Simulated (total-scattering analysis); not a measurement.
# Heating the bcc solid solution Mo₀.₅₇Cr₀.₄₃: what happens to the pair distribution function

432 atoms of the bcc solid solution Mo₀.₅₇Cr₀.₄₃ were heated step by step at zero pressure. The method: classical molecular dynamics, 2NN MEAM potential (Wang, Kwon, Kim and Lee, npj Comput. Mater. 9, 60 (2023)). On the left stands the X-ray G(r) at four temperatures, each an average over 5.2 ps, on the right the mean square displacement along one direction. The run at 2660 K is left out, neither a sound crystal nor a full liquid.

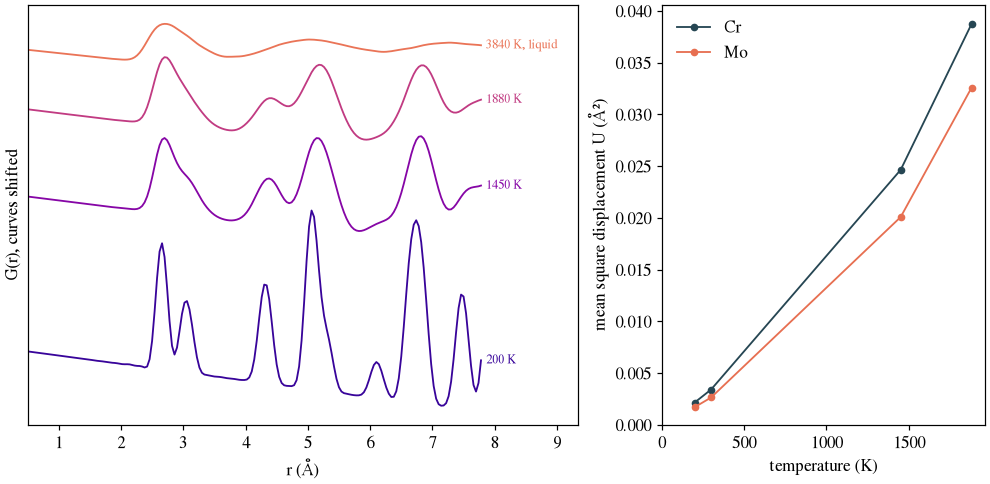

The peaks of G(r) are the distances between atoms; small ripples between them can come from the limited range of Q. Heating makes them wider and lower, since every atom swings further: U of Mo grows from 0.0017 Å² at 200 K to 0.033 Å² at 1880 K. Over that range T rises 9.4-fold and U between 18.0-fold (Cr) and 19.2-fold (Mo), far more than in proportion: at the highest temperature the vibrations are no longer harmonic at all. The motion is classical, so U goes to zero with the temperature; real atoms keep their zero-point motion. The crystal still holds at 1880 K, and the run at 3840 K is liquid. The melting point can't be read off from that: a small perfect crystal without a surface overheats, so it may even lie below 1880 K.

Measured cost: 3 min on 1 thread of Intel Xeon Platinum 8259CL at 2.50GHz (Skylake/Cascade Lake), shared host (LAMMPS, dynamics of 29500 steps in all, Cr23Mo31, 432 atoms).
